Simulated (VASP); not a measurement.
# Atoms in Se

Se in the cubic space group Im3̄m; a = 3.382 Å. The picture shows the structure after relaxing cell and atoms with PBE with D3(BJ) dispersion in VASP.

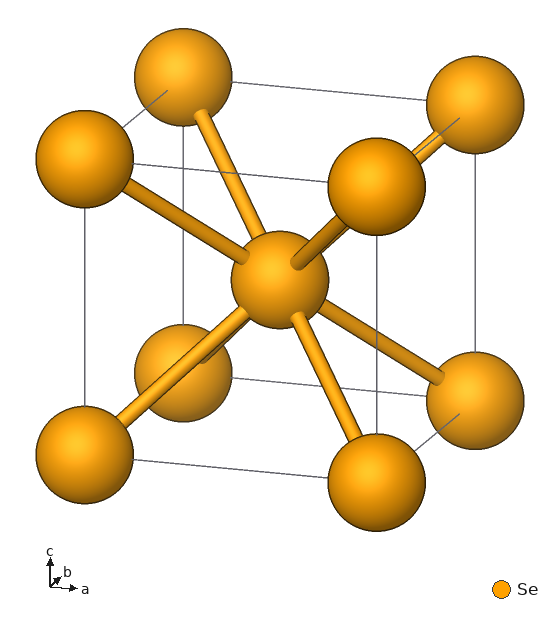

The frame is the conventional cell.

Around each Se lie eight Se, at the corners of a regular cube, 2.93 Å away. Taken together, the bonds run through the whole crystal in three dimensions.

The conventional cell holds 2 formula units in 38.7 Å³, which makes a density of 6.78 g/cm³. Se normally takes another structure (P3₁21).

The underlying crystal structure is not the ambient form of Se, or its cell was measured under non-ambient conditions.

The run (VASP, cell relaxation, PBE+D3(BJ), Se, 1 atom, k-mesh 8×8×8, cutoff 450 eV) took 3 s on 2 MPI ranks of Intel Xeon 6975P-C (Granite Rapids), shared host.
